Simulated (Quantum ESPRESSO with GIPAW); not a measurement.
# Na₃ScCl₆: what parts the ²³Na shieldings of Na(2) and Na(1)

Na₃ScCl₆ (space group Fm3̄m, No. 225). The magnetic shielding tensors come from a GIPAW calculation (PBEsol, Quantum ESPRESSO), after the atoms had been relaxed in the given cell. The method adds up four parts: the currents of the core electrons, of the valence electrons as smooth waves, and two corrections for what these waves miss close to the nucleus, one diamagnetic and one paramagnetic.

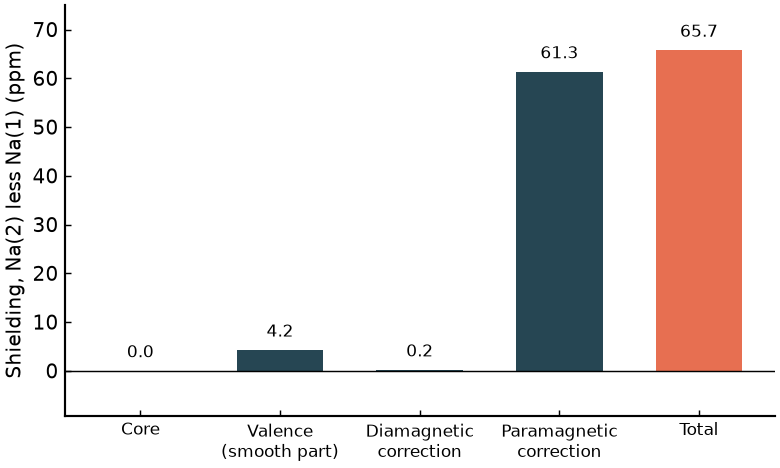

| site | neighbours | core | valence | diamagnetic corr. | paramagnetic corr. | shielding (ppm) |
| --- | --- | --- | --- | --- | --- | --- |
| Na(1) | six Cl at 2.70 Å | 376.7 | 127.0 | 108.1 | −77.5 | 534.3 |
| Na(2) | 12 Cl at 3.66 Å | 376.7 | 131.2 | 108.3 | −16.2 | 600.0 |

Na(2) is shielded by 65.7 ppm more than Na(1). Most of this, 61.3 ppm, comes from the paramagnetic correction. The core part is that of the free atom and so the same on both. The paramagnetic part depends on how easily the field mixes filled with empty states around the atom, which is where neighbours and bonds tell. Whether Na₃ScCl₆ takes this structure at room conditions isn't tested here.

Wall times in the study that this comes from, which may hold more runs than are used here (PBEsol, Na3ScCl6, 10 atoms, k-mesh 3×3×3, cutoff 75 Ry), all on 4 MPI ranks of Arm Neoverse V1, shared host:

| program | run | wall time |
| --- | --- | --- |
| Quantum ESPRESSO's pw.x | SCF | 2 min |
| Quantum ESPRESSO's gipaw.x | NMR shieldings | 17 min |

Each time is that of one step. Some steps read the files of earlier runs, which need not all be listed here.

[This study's Quantum ESPRESSO runs used a patched development version (8.0dev).]
